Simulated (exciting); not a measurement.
Two BSE runs for the Be K edge of BeF2, space group P6_222. Run A: exciting, all-electron LAPW+lo, LDA, exchange and screened direct term (singlet BSE), 3×3×3 shifted k points, 38 conduction bands, |G+q| up to 3 bohr⁻¹, full RPA screening with nempty = 70, Lorentzian half width 0.45 eV. Run B differs in one setting: k mesh, kernel cutoff, basis, band set, screening or width.

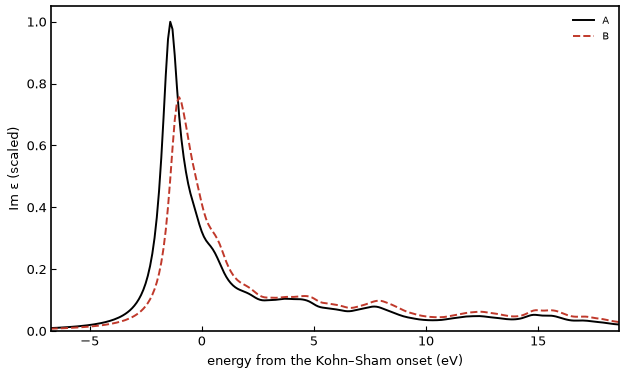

Energy from the Kohn–Sham onset, core level to the lowest empty state found on the meshes used; one zero for both, scaled to A's maximum.

Q: Which is the likeliest?

The cutoff of the kernels (bohr⁻¹) from 3 to 1.5. Against run A the r.m.s. difference is 41 %. Moving the earlier curve by +0.4 eV leaves 16 %. The highest maximum lies at -1.0 eV (0.76), against -1.4 eV (1.00). The first bright state moves from -1.45 to -1.15 eV. The kernels miss the short-range part of the Coulomb interaction, its components above their cutoff. Other settings could leave a like mark; this is the change that was made.

Run times and hardware (exciting, LDA, LAPW, BeF2, 9 atoms, k-mesh 3×3×3), all on 2 MPI ranks of Arm Neoverse V1, shared host:

| run | empty bands | wall time |
| --- | --- | --- |
| SCF | – | 2.6 min |
| core-level BSE | 38 | 26 min |
| core-level BSE (altered settings) | 38 | 7.7 min |

Each time is that of one step. Some steps read the files of earlier runs, which need not all be listed here.

[Hosts, paths, dates, database ids (printed as entryN), source tags and the programs' standing remarks are cut or masked in the printed files.]
